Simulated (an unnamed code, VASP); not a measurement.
**Sr (Strontium) in two plane-wave programs**

Aim: how closely do two programs agree when they are given the same cell, functional and k mesh?

Calculated with the unnamed code; plane waves, with VASP 6.6.1 beside it; single point at PBE and band structure at PBE.

## 1. Set-up

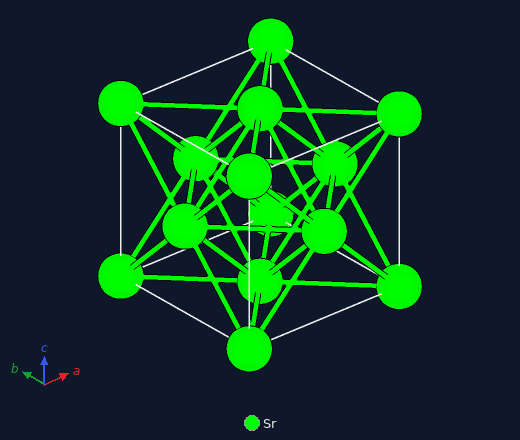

The cell as given, from a free direction (strontium green). This picture shows the conventional cell, with its axes. Some periodic images of atoms are drawn too.

As a file:

```
Sr
1.0
     0.00000    3.04235    3.04235
     3.04235    0.00000    3.04235
     3.04235    3.04235    0.00000
Sr
1
Direct
  0.00000 0.00000 0.00000
```

## 2. VASP: single point, PBE

With cell and atoms fixed, the geometry can't cause a difference; cores, projectors, grids and the points listed under the comparison can.

Lines of VASP's logs that name or quote its potential files are left out.

Input file INCAR:

```
SYSTEM = Sr
PREC = Accurate
ENCUT = 400
EDIFF = 1E-06
NELM = 100
ISMEAR = -1
SIGMA = 0.05
LREAL = .FALSE.
ALGO = Normal
GGA = PE
NBANDS = 11
LORBIT = 11
LWAVE = .FALSE.
LCHARG = .FALSE.
KPAR = 2
ISIF = 2
```

Input file POSCAR:

```
Sr
1.0
    0.0000000000      3.0423500000      3.0423500000
    3.0423500000      0.0000000000      3.0423500000
    3.0423500000      3.0423500000      0.0000000000
Sr
1
Direct
    0.0000000000      0.0000000000      0.0000000000
```

Input file KPOINTS:

```
Automatic mesh
0
Gamma
6 6 6
0 0 0
```

Potentials, in the order of the species: Sr_sv (PBE family, release 64).

On the command line:

```
mpirun -np 2 vasp_std
```

Numbers of over 12 decimals in the logs are rounded to 6 here.

The program printed:

```text
[banner, memory and clock lines left out]
running    2 mpi-ranks, on    1 nodes
 distrk:  each k-point on    1 cores,    2 groups
 distr:  one band on    1 cores,    1 groups

 POSCAR found type information on POSCAR Sr
 POSCAR found :  1 types and       1 ions
 LDA part: xc-table for (Slater+PW92), standard interpolation
 POSCAR, INCAR and KPOINTS ok, starting setup
 FFT: planning ... GRIDC
 FFT: planning ... GRID_SOFT
 FFT: planning ... GRID
 WAVECAR not read
 entering main loop
       N       E                     dE             d eps       ncg     rms          rms(c)
DAV:   1     0.308014807904E+02    0.30801E+02   -0.42301E+03   352   0.647E+02
DAV:   2    -0.199931980378E+00   -0.31001E+02   -0.30467E+02   428   0.138E+02
DAV:   3    -0.155074459036E+01   -0.13508E+01   -0.13326E+01   510   0.217E+01
DAV:   4    -0.161735318489E+01   -0.66609E-01   -0.66424E-01   459   0.438E+00
DAV:   5    -0.161866395956E+01   -0.13108E-02   -0.13107E-02   493   0.511E-01    0.111E+01
DAV:   6    -0.161948918322E+01   -0.82522E-03   -0.67067E-03   400   0.897E-01    0.627E+00
DAV:   7    -0.162034914661E+01   -0.85996E-03   -0.11316E-02   388   0.115E+00    0.285E-01
DAV:   8    -0.162033321939E+01    0.15927E-04   -0.14427E-03   557   0.210E-01    0.765E-02
DAV:   9    -0.162035083736E+01   -0.17618E-04   -0.11525E-05   418   0.330E-02    0.293E-02
DAV:  10    -0.162036848590E+01   -0.17649E-04   -0.55214E-06   428   0.200E-02    0.420E-03
DAV:  11    -0.162036734168E+01    0.11442E-05   -0.40987E-07   302   0.493E-03    0.257E-03
DAV:  12    -0.162036718437E+01    0.15732E-06   -0.52479E-08   226   0.177E-03
   1 F= -.16203672E+01 E0= -.16105883E+01  d E =-.195577E-01
```

OUTCAR, selected parts (step 2):

```text
ion  position               nearest neighbor table
   1  0.000  0.000  0.000-

  LATTYP: Found a face centered cubic cell.
 ALAT       =     6.0847000000

 Subroutine GETGRP returns: Found 48 space group operations
 (whereof 48 operations were pure point group operations)

The static configuration has the point symmetry O_h .

 Found     16 irreducible k-points:

   k-points           NKPTS =     16   k-points in BZ     NKDIM =     16   number of bands    NBANDS=     11

   dimension x,y,z NGX =    28 NGY =   28 NGZ =   28
   dimension x,y,z NGXF=    56 NGYF=   56 NGZF=   56

   ENCUT  =  400.0 eV  29.40 Ry    5.42 a.u.   7.02  7.02  7.02*2*pi/ulx,y,z

   NELECT =      10.0000    total number of electrons

 k-points in reciprocal lattice and weights: Automatic mesh
   0.00000000  0.00000000  0.00000000       0.005
   0.16666667  0.00000000  0.00000000       0.037
   0.33333333  0.00000000  0.00000000       0.037
   0.50000000  0.00000000  0.00000000       0.019
   0.16666667  0.16666667  0.00000000       0.028
   0.33333333  0.16666667  0.00000000       0.111
   0.50000000  0.16666667  0.00000000       0.111
  -0.33333333  0.16666667  0.00000000       0.111
  -0.16666667  0.16666667  0.00000000       0.056
[...]
-0.33333333  0.33333333  0.16666667       0.111
  -0.33333333  0.50000000  0.16666667       0.056

 average (electrostatic) potential at core
       1 -41.1443

 E-fermi :   1.4991

 k-point     1 :       0.0000    0.0000    0.0000
  band No.  band energies     occupation
      1     -35.1537      2.00000
      2     -17.0445      2.00000
      3     -17.0445      2.00000
      4     -17.0445      2.00000
      5      -2.1067      2.00000
      6       3.8244      0.00000
      7       3.8244      0.00000
      8       3.8244      0.00000
      9       5.2551      0.00000
     10       5.2551      0.00000
    ...

 k-point     2 :       0.1667    0.0000    0.0000
  band No.  band energies     occupation
      1     -35.1506      2.00000
      2     -17.0903      2.00000
      3     -17.0507      2.00000
      4     -17.0507      2.00000
      5      -1.6794      2.00000
      6       3.2445      0.00000
      7       3.9765      0.00000
      8       3.9765      0.00000
      9       5.0886      0.00000
     10       5.0886      0.00000
    ...

 k-point     3 :       0.3333    0.0000    0.0000
  band No.  band energies     occupation
      1     -35.1444      2.00000
      2     -17.1800      2.00000
      3     -17.0631      2.00000
      4     -17.0631      2.00000
      5      -0.5692      2.00000
      6       2.2679      0.00000
      7       3.8426      0.00000
      8       3.8426      0.00000
      9       5.5935      0.00000
     10       5.5935      0.00000
    ...

  Total       -0.1052859     -0.1052859     -0.1052859     -0.0000000      0.0000000     -0.0000000
  in kB       -2.9951818     -2.9951818     -2.9951818     -0.0000000      0.0000000     -0.0000000
  external PRESSURE =      -2.9951818 kB  Pullay stress =       0.0000000 kB

  energy-cutoff  :      400.00
  volume of cell :       56.32
      direct lattice vectors                 reciprocal lattice vectors
     0.000000000  3.042350000  3.042350000    -0.164346640  0.164346640  0.164346640
     3.042350000  0.000000000  3.042350000     0.164346640 -0.164346640  0.164346640
     3.042350000  3.042350000  0.000000000     0.164346640  0.164346640 -0.164346640

 POSITION                                       TOTAL-FORCE (eV/Angst)
 -----------------------------------------------------------------------------------
      0.00000      0.00000      0.00000         0.000000     -0.000000     -0.000000
 -----------------------------------------------------------------------------------
    total drift:                               -0.000000     -0.000000     -0.000000

  FREE ENERGIE OF THE ION-ELECTRON SYSTEM (eV)
  ---------------------------------------------------
  free  energy   TOTEN  =        -1.6203671844 eV

  energy  without entropy=       -1.6008094773  energy(sigma->0) =       -1.61058833

 total charge
# of ion       s       p       d       tot
------------------------------------------
    1        2.062   5.708   0.129   7.900

[... 3 further parts left out ...]
```

The run ends at a pressure of -0.30 GPa.

## 3. The unnamed code: single point, PBE

The unnamed code runs on its default PAW (the set named soft_2) files.

The same cell, functional, mesh and smearing now go to the unnamed code, which takes its cutoff from its data sets.

Input file input.yaml:

```yaml
crystal:
  lattice:
    - [0.0, 3.04235, 3.04235]
    - [3.04235, 0.0, 3.04235]
    - [3.04235, 3.04235, 0.0]
  atoms:
    - { symbol: Sr, position: [0.0, 0.0, 0.0] }
hamiltonian:
  xc: pbe
  pseudopotentials: { kind: paw }
kpoints:
  mp_grid: { grid: [6, 6, 6] }
scf:
  occupations: { method: fermi_dirac, width: 0.05 }
  n_extra_bands: 4
output:
  forces: true
  stress: true
  eigenvalues: true
  write_density: true
  write_potential: true
  elf: true
  volumetric_format: npy
```

On the command line:

```
dft run input.yaml --threads 2 --pin off --max-ram 4608MiB --backend cpu --events-out ev --progress --plain --runs-dir out
```

The program printed:

```text
scf.n_extra_bands = 4 over 5 filled bands (N_el = 10.0): the run solves 9 bands
Engine: dft, aarch64-unknown-linux-gnu
Pseudopotentials: kind: paw
Pseudopotential: Sr, paw, valence charge 10, recommended cutoff 420 eV (normal), Sr.paw
Functional definition: PBE
  parameter kappa = 0.804
  parameter beta = 0.066725
  exchange = pbe_x(kappa = kappa, mu = beta*pi^2/3)
  correlation = pbe_c(beta = beta)
Crystal: 1 atoms, lattice volume = 56.319 Å³
Basis set: ecut = 420 eV, 1067 PW (Γ), exchange–correlation on 60×60×60 points (8 copies of the dense FFT grid, shifted against one another)
Bands: 9, of which v1, the nominal top of the filled ones, is band 5 counted from 1 (4 counted from 0)
Symmetry: 48 space group operations
Space group: Fm-3m (ITA 225), of the structure as read, at distance tolerance 3.8e-5 Å
k-points: 16 of 216
Non-local potential: Sr, projectors of the file, l = 0: 3, l = 1: 2, l = 2: 2
PAW form: soft (Blöchl's): semilocal exchange-correlation on the pseudo side does not see the compensation charge
PAW one-centre angular grid: Sr, 110 points (default); XC on 64 Gauss nodes
Initial density: superposition of atomic densities (neutral atoms: chi_scale 0, normalization atom), corrected by the library's trained network
Initial wavefunctions: pseudopotential atomic-orbital guess
Functional: x = pbe(κ = 0.804, μ = 0.219515), c = pbe(β = 0.066725)
SCF iter   1: F=—  HF=-3544.203989 eV  |F-HF|=—  |Δ(HF+E_count)|=         —  Δρ=6.94e-4  dr2=2.72e-4  ethr=1.77e-3  ⟨swp⟩=7.0  Hψ=1252  notcnv=0
preconditioner: auto → none  [metal: Δε(μ)=0.036 eV  Ē_g=3.437 eV  σ=0.050 eV  W_gap=0.18  n_scr=8 (ndim 8)  ℏωp=7.0 eV  f_vac=0.000  D(μ)=2.62/eV (n_scr^D=14)  sad-step TF]
SCF iter   2: F=—  HF=-3544.204579 eV  |F-HF|=—  |Δ(HF+E_count)|=   5.91e-4  Δρ=3.87e-4  dr2=1.13e-4  ethr=2.72e-6  ⟨swp⟩=3.7  Hψ=424  notcnv=0
SCF iter   3: F=—  HF=-3544.204628 eV  |F-HF|=—  |Δ(HF+E_count)|=   4.86e-5  Δρ=1.45e-4  dr2=1.03e-5  ethr=1.13e-6  ⟨swp⟩=1.0  Hψ=144  notcnv=0
SCF iter   4: F=—  HF=-3544.204624 eV  |F-HF|=—  |Δ(HF+E_count)|=   3.46e-6  Δρ=7.12e-5  dr2=1.12e-6  ethr=1.03e-7  ⟨swp⟩=2.1  Hψ=188  notcnv=0
iter 5 did not close the SCF: its close was put off for the readings that it lacked (scf_convergence_deferred on its scf_iter line)
SCF iter   5: F=-3544.204624 eV  HF=-3544.204624 eV  |F-HF|=1.05e-8  |Δ(HF+E_count)|=   2.24e-9  Δρ=1.24e-5  dr2=3.06e-8  ethr=1.12e-8  ⟨swp⟩=2.0  Hψ=173  notcnv=0
SCF iter   6: F=-3544.204624 eV  HF=-3544.204624 eV  |F-HF|=4.55e-13  |Δ(HF+E_count)|=   7.49e-9  Δρ=8.09e-7  dr2=1.48e-10  ethr=3.06e-10  ⟨swp⟩=7.1  Hψ=1015  notcnv=0
SCF 1 converged in 6 iterations: F = -3544.204624 eV  dr2 = 1.48e-10
  greatest PAW one-centre occupation: 0.988 electrons in one spin orbital (limit 2), on the Sr atom at site 0 (counted from 0), in its partial waves of l = 0
SCF converged after 6 iterations
Free energy (F): -3544.204624 eV
Harris-Foulkes:  -3544.204624 eV  (|F-HF|=4.55e-13)
Internal energy: -3544.184949 eV  (E = F + TS)
E sigma→0 (E₀):  -3544.194787 eV
Entropy (-TS):   -0.019675 eV (-19.675 meV/atom)
Fermi energy:    4.904022 eV
--- Per-component energies (eV) ---
  E_band       = -138.157590
  E_kinetic    = 241.306694
  E_local      = -777.428841  (includes V_loc(G=0)·N_el)
  E_nonlocal   = 202.797550
  E_hartree    = 197.503122
  E_xc         = -171.144098
  E_vxc        = -159.136098  (∫ρ·V_xc dr)
  E_paw        = -2694.707924  (= ΣΔE_a)
  E_vpaw       = -40.702939  (= ΣTr[D̂ρ^β])
  E_aug_tail   = -0.000001  (compensation charges beyond the density's cutoff)
  E_ewald      = -542.511450
  E_smearing   = -0.019675  (= −TS)
  E_closure    = 0.000000  (closes the sum)
  Σ components = -3544.204624   (vs F -3544.204624, Δ=0.00e0)
--- Forces (eV/Å), atoms counted from 1 ---
  atom   1  Sr     0.00000000     0.00000000    -0.00000000
  max |Σ_I F_I| component: 2.05e-32 eV/Å
--- Stress (GPa, compression-positive) ---
       -0.286133      -0.000000      -0.000000
       -0.000000      -0.286133       0.000000
       -0.000000      -0.000000      -0.286133
  P = ⅓ Tr σ = -0.2861 GPa (-2.861 kbar)
--- Band table (eV; the first three rows and the last of 16) ---
  k-point 0: bands = ["-31.7180", "-13.6120", "-13.6120", "-13.6120", "1.2997", "7.2368", "7.2368", "7.2368", "8.6691"]
  k-point 1: bands = ["-31.7149", "-13.6580", "-13.6183", "-13.6183", "1.7269", "6.6523", "7.3878", "7.3878", "8.5000"]
  k-point 2: bands = ["-31.7087", "-13.7481", "-13.6307", "-13.6307", "2.8366", "5.6722", "7.2541", "7.2541", "9.0032"]
  k-point 15: bands = ["-31.7015", "-13.7560", "-13.7041", "-13.6792", "4.7574", "5.3919", "5.6962", "7.5991", "9.9809"]
```

The job ended after 1 s (2 threads of Arm Neoverse N1, shared host; peak memory 0.26 GiB; 1.5 s of CPU time).

In the SCF lines HF is the Harris–Foulkes energy and dr2 the Hartree energy of the density residual, in eV; the loop may stop once dr2 is under the threshold and the program's other checks hold. Hψ counts applications of the Hamiltonian.

The run ends at a pressure of -0.29 GPa.

## 4. Differences

Known differences besides the PAW data sets themselves: the cutoff is 420 eV in the unnamed code and 400 eV in VASP; VASP leaves aspherical gradient terms in its spheres out (LASPH is not set), the unnamed code keeps them. Total energies have different zeros and are not compared.

Both answers:

| quantity | unnamed code | VASP | difference |
| --- | --- | --- | --- |
| pressure (GPa) | -0.29 | -0.30 | +0.01 |

(Continued in part 2 of 2.)

[Lines on the potential files, build, host, timing and source positions are cut from VASP's logs without a mark.]

[Logs are printed without paths, hosts, clocks, repeated set-up lines and the standing remarks that a program may print on its own settings, such as how far it seeks lower states.]

[Hosts, paths, dates, database ids (printed as entryN), source tags and the programs' standing remarks are cut or masked in the printed files.]
